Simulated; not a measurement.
# CuBiSeO: crystal structure

CuBiSeO, tetragonal, space group P4/nmm (No. 129), with a = 3.917 Å and c = 9.034 Å. This is the relaxed structure, by r²SCAN.

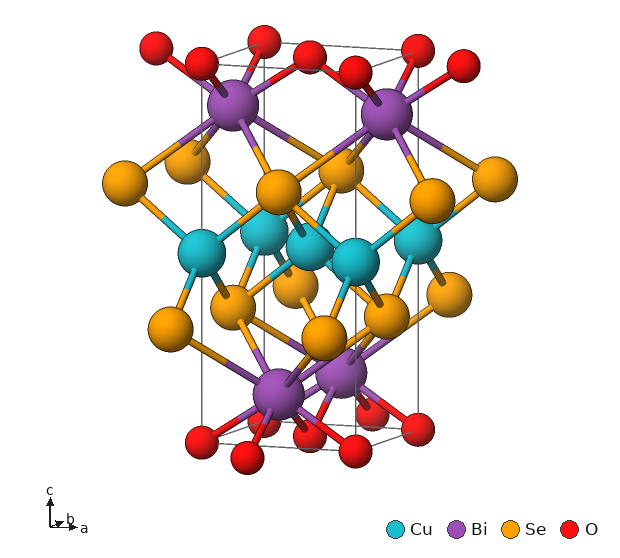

The frame is the conventional cell. Atoms beyond the cell are drawn where they complete the neighbours of those inside.

Around each Cu lie four Se, at the corners of a tetrahedron, 2.50 Å away. Each Bi has four O and four Se neighbours, four at 2.33 Å and four at 3.25 Å, at the corners of a distorted square antiprism. The CuSe₄ tetrahedra share edges and corners with one another. Each Se is bound to four Bi and four Cu. Each O is bound to four Bi. Taken together, the bonds run through the whole crystal in three dimensions.

With 2 formula units in a cell of 138.6 Å³ the density is 8.81 g/cm³.

Measured cost: 69 s on 8 threads of Arm Neoverse V1, shared host (cell relaxation, r2SCAN, CuBiSeO, 8 atoms, k-mesh 8×8×4, cutoff 500 eV).
